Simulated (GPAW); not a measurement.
# Mg₂Ge: electron bands

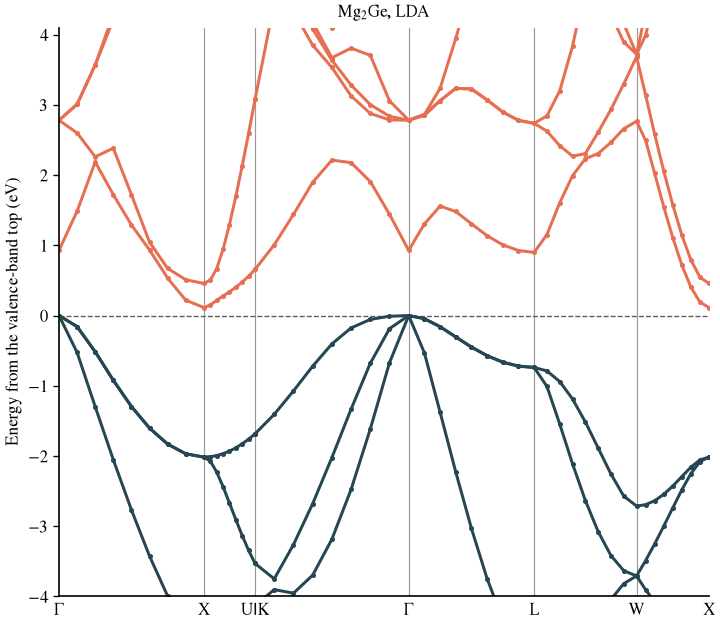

Mg₂Ge (space group Fm3̄m, No. 225); a = 6.378 Å. These bands were calculated in GPAW with the LDA functional (a plane-wave cutoff of 450 eV). Dots are the computed points. Zero is the top of the valence band.

Along this path the valence-band top lies at Γ and the conduction-band bottom at X. The gap between them is 0.11 eV and indirect; the smallest vertical gap is 0.93 eV, at Γ. Gaps from LDA tend to fall short of measured ones, often by a third or more. The run leaves out spin–orbit coupling, which splits some of these bands by up to a few tenths of an eV.

Wall times in the study that this comes from, which may hold more runs than are used here (GPAW, LDA, Mg2Ge, 3 atoms, cutoff 450 eV), all on 8 MPI ranks of AMD EPYC 9R45 (Zen 5), shared host:

| run | k-mesh | wall time |
| --- | --- | --- |
| SCF | 6×6×6 | 3.7 s |
| bands | – | 4.6 s |

Each time is that of one step. Some steps read the files of earlier runs, which need not all be listed here.
